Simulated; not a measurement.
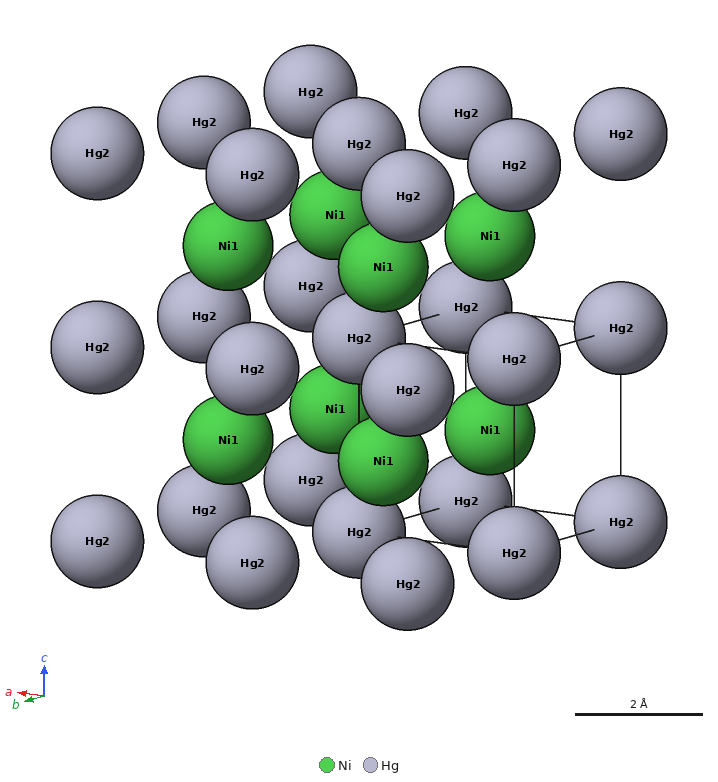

Fig. 1: The structure as given in the input (spheres-only view of the cell of the calculation, repeated 2 × 2 × 2, seen at an oblique angle; atoms are numbered from 1 in the order of the input).

**Single-point calculation, with input and output: NiHg**

NiHg (P4/mmm, 2 atoms in the cell), computed with DFT PBEsol, scalar-relativistic, plane waves, PAW, no spin polarisation.

The structure derives from an entry of the Crystallography Open Database. It belongs to a series of runs on one base structure; here: as before, with the keys of group mesh set back to the reference's. Figures and captions count atoms from 1; the log counts them from 0 in places.

## The program's output
```
Engine: dft, x86_64-unknown-linux-gnu
Pseudopotentials: kind: paw
Pseudopotential: Ni, paw, valence charge 18, recommended cutoff 420 eV (normal), Ni.paw
Pseudopotential: Hg, paw, valence charge 20, recommended cutoff 420 eV (normal), Hg.paw
Functional definition: PBEsol
  exchange = pbesol_x
  correlation = pbesol_c
Crystal: 2 atoms, lattice volume = 27.978 Å³
Basis set: ecut = 420 eV, 535 PW (Γ), exchange–correlation on 40×40×48 points (8 copies of the dense FFT grid, shifted against one another)
Bands: 23, of which v1, the nominal top of the filled ones, is band 19 counted from 1 (18 counted from 0)
Symmetry: 16 space group operations
Space group: P4/mmm (ITA 123), of the structure as read, at distance tolerance 3.0e-5 Å
k-points: 40 of 216
Non-local potential: Ni, projectors of the file, l = 0: 3, l = 1: 2, l = 2: 3, l = 3: 1
Non-local potential: Hg, projectors of the file, l = 0: 3, l = 1: 2, l = 2: 2, l = 3: 1
PAW form: soft (Blöchl's): semilocal exchange-correlation on the pseudo side does not see the compensation charge
PAW frozen core: Ni, regenerated for the run's functional, and the local potential with it (the file was generated under x = pbe(κ = 0.804, μ = 0.2195149727645171), c = pbe(β = 0.06672455060314922))
PAW frozen core: Hg, regenerated for the run's functional, and the local potential with it (the file was generated under x = pbe(κ = 0.804, μ = 0.2195149727645171), c = pbe(β = 0.06672455060314922))
PAW one-centre angular grid: Ni, 590 points (default); XC on 64 Gauss nodes
PAW one-centre angular grid: Hg, 590 points (default); XC on 64 Gauss nodes
Initial density: superposition of atomic densities (neutral atoms: chi_scale 0, normalization atom), corrected by the library's trained network
Initial wavefunctions: pseudopotential atomic-orbital guess
Functional: x = pbesol(κ = 0.804, μ = 0.12345679012345678), c = pbesol(β = 0.046)
SCF iter   1: F=—  HF=-19472.717662 eV  |F-HF|=—  |Δ(HF+E_count)|=         —  Δρ=1.55e-2  dr2=3.73e-2  ethr=1.77e-3  ⟨swp⟩=5.0  Hψ=3416  notcnv=0
preconditioner: auto → none  [metal: Δε(μ)=0.032 eV  Ē_g=11.299 eV  σ=0.081 eV  W_gap=0.32  n_scr=6 (ndim 8)  ℏωp=32.9 eV  f_vac=0.000  D(μ)=2.05/eV (n_scr^D=26)  sad-step TF]
SCF iter   2: F=—  HF=-19472.712519 eV  |F-HF|=—  |Δ(HF+E_count)|=   5.14e-3  S|Δr|=    0.00e0  Δρ=5.81e-3  dr2=5.52e-3  ethr=9.81e-5  ⟨swp⟩=2.0  Hψ=1377  notcnv=0  defer=5
SCF iter   3: F=—  HF=-19472.711436 eV  |F-HF|=—  |Δ(HF+E_count)|=   1.08e-3  S|Δr|=    0.00e0  Δρ=7.81e-4  dr2=8.20e-5  ethr=1.45e-5  ⟨swp⟩=2.2  Hψ=1331  notcnv=0  defer=5
SCF iter   4: F=—  HF=-19472.711389 eV  |F-HF|=—  |Δ(HF+E_count)|=   4.70e-5  S|Δr|=    0.00e0  Δρ=1.79e-4  dr2=7.87e-6  ethr=2.16e-7  ⟨swp⟩=2.0  Hψ=1604  notcnv=0  defer=5
SCF iter   5: F=—  HF=-19472.711387 eV  |F-HF|=—  |Δ(HF+E_count)|=   2.04e-6  S|Δr|=    0.00e0  Δρ=3.99e-5  dr2=1.55e-7  ethr=2.07e-8  ⟨swp⟩=2.3  Hψ=1450  notcnv=0  defer=5
SCF iter   6: F=-19472.711387 eV  HF=-19472.711387 eV  |F-HF|=1.44e-9  |Δ(HF+E_count)|=   1.98e-7  S|Δr|=    0.00e0  Δρ=4.59e-6  dr2=2.28e-9  ethr=2.63e-10  ⟨swp⟩=5.4  Hψ=4022  notcnv=0
SCF 1 converged in 6 iterations: F = -19472.711387 eV  dr2 = 2.28e-9
  greatest PAW one-centre occupation: 1.002 electrons in one spin orbital (limit 2), on the Ni atom at site 0 (counted from 0), in its partial waves of l = 1
```

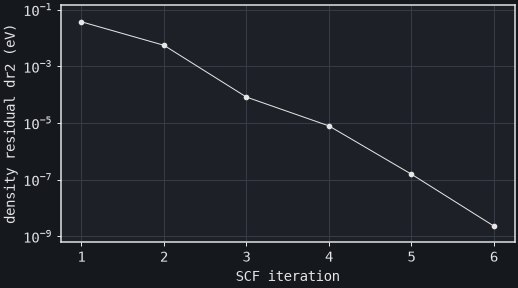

Fig. 2: Convergence of the self-consistent field: density residual dr2 against the SCF iteration. The residual falls at every step.

```
SCF converged after 6 iterations
Stability not checked: this state was not tested for a lower state beside it, because cold or Methfessel-Paxton smearing, or corrected tetrahedra, fill the levels in a way that the test cannot read (fill_not_monotonic; see scf.lower_state_search)
Free energy (F): -19472.711387 eV
Harris-Foulkes:  -19472.711387 eV  (|F-HF|=1.44e-9)
Internal energy: -19472.710307 eV  (E = F + TS)
E sigma→0 (E₀):  -19472.711117 eV
Entropy (-TS):   -0.001080 eV (-0.540 meV/atom)
Fermi energy:    20.602060 eV
--- Per-component energies (eV) ---
  E_band       = -522.011717
  E_kinetic    = 892.356969
  E_local      = -5492.964067  (includes V_loc(G=0)·N_el)
  E_nonlocal   = 719.962183
  E_hartree    = 2355.512558
  E_xc         = -305.109166
  E_vxc        = -373.335065  (∫ρ·V_xc dr)
  E_paw        = -11402.031731  (= ΣΔE_a)
  E_vpaw       = -979.057741  (= ΣTr[D̂ρ^β])
  E_aug_tail   = 0.001291  (compensation charges beyond the density's cutoff)
  E_ewald      = -6240.964284
  E_core_change = 0.525940  (= ΣΔE_core)
  E_smearing   = -0.001080  (= −TS)
  E_closure    = -0.000000  (closes the sum)
  Σ components = -19472.711387   (vs F -19472.711387, Δ=0.00e0)
--- Forces (eV/Å), atoms counted from 1 ---
  atom   1  Ni     0.00000000    -0.00000000    -0.00000000
  atom   2  Hg    -0.00000000     0.00000000     0.00000000
  max |Σ_I F_I| component: 7.10e-29 eV/Å
--- Stress (GPa, compression-positive) ---
        9.487763      -0.000000      -0.000000
       -0.000000       9.487763      -0.000000
       -0.000000      -0.000000       7.810616
  P = ⅓ Tr σ = 8.9287 GPa (89.287 kbar)
--- Band table (eV; the first three rows and the last of 40) ---
  k-point 0: bands = ["-95.0377", "-81.8097", "-43.4112", "-43.4028", "-43.4028", "-42.3891", "-42.3746", "-42.3746", "9.5223", "11.4881", "11.6142", "13.5240", "13.5240", "13.7021", "18.8891", "19.0324", "19.8114", "19.8114", "19.8245", "25.7058", "27.3648", "27.3648", "32.2413"]
  k-point 1: bands = ["-95.0376", "-81.8096", "-43.4167", "-43.4013", "-43.4013", "-42.3926", "-42.3755", "-42.3755", "9.9773", "11.5704", "11.8910", "13.4203", "13.4203", "13.7451", "18.7572", "18.9949", "19.5586", "19.5586", "19.7579", "23.2115", "28.3322", "28.3322", "34.0032"]
  k-point 2: bands = ["-95.0372", "-81.8094", "-43.4278", "-43.3984", "-43.3984", "-42.3994", "-42.3774", "-42.3774", "10.9238", "11.7444", "12.9231", "13.2179", "13.2179", "13.8338", "18.0742", "18.4827", "19.1503", "19.1503", "19.6222", "20.4293", "30.7509", "30.7509", "34.0283"]
  k-point 39: bands = ["-95.0342", "-81.8077", "-43.4448", "-43.4448", "-43.4246", "-42.4003", "-42.3921", "-42.3921", "11.7412", "11.9182", "11.9182", "14.4223", "14.6474", "17.5836", "17.6302", "17.6302", "19.8971", "20.0274", "23.4247", "25.8070", "25.8070", "25.9661", "26.2294"]
```

The run was set up as follows.

## Input
```yaml
crystal:
  lattice:
    - [2.985, 0.0, 0.0]
    - [0.0, 2.985, 0.0]
    - [0.0, 0.0, 3.14]
  atoms:
    - { symbol: Ni, position: [0.5, 0.5, 0.5] }
    - { symbol: Hg, position: [0.0, 0.0, 0.0] }
basis:
  ecutwfc: 420
kpoints:
  mp_grid: { grid: [6, 6, 6] }
hamiltonian:
  xc: pbesol
scf:
  occupations: { method: methfessel_paxton, width: 0.081 }
  eigensolver: { mixed_precision: false }
  max_iter: 88
output:
  forces: true
  stress: true
  eigenvalues: true
```

Launch command:
```bash
dft run input.yaml --threads 1 --pin off --max-ram 1331MiB --backend cpu --events-out ev --progress --plain --runs-dir out
```

## Key numbers

| quantity | value |
| --- | --- |
| outcome | converged |
| space group (tolerance 0.01 Å) | P4/mmm (123) |
| electrons treated | 38 |
| free energy | −19472.7114 eV |
| Fermi energy | 20.602 eV |
| gap on the k-point mesh | none (metallic) |
| pressure | 8.93 GPa |
| largest force (length of the vector) | under 0.001 eV/Å |
| hardware | 1 thread of an x86-64 CPU, shared host |
| wall time | 3.2 s |
| peak memory | 0.33 GiB |

## Remarks

The run has no spin polarisation, so a magnetic state may lie lower. Spin–orbit coupling is left out, which matters for Hg. The cell is under a pressure of 8.9 GPa at this level, so it is not at its equilibrium volume.
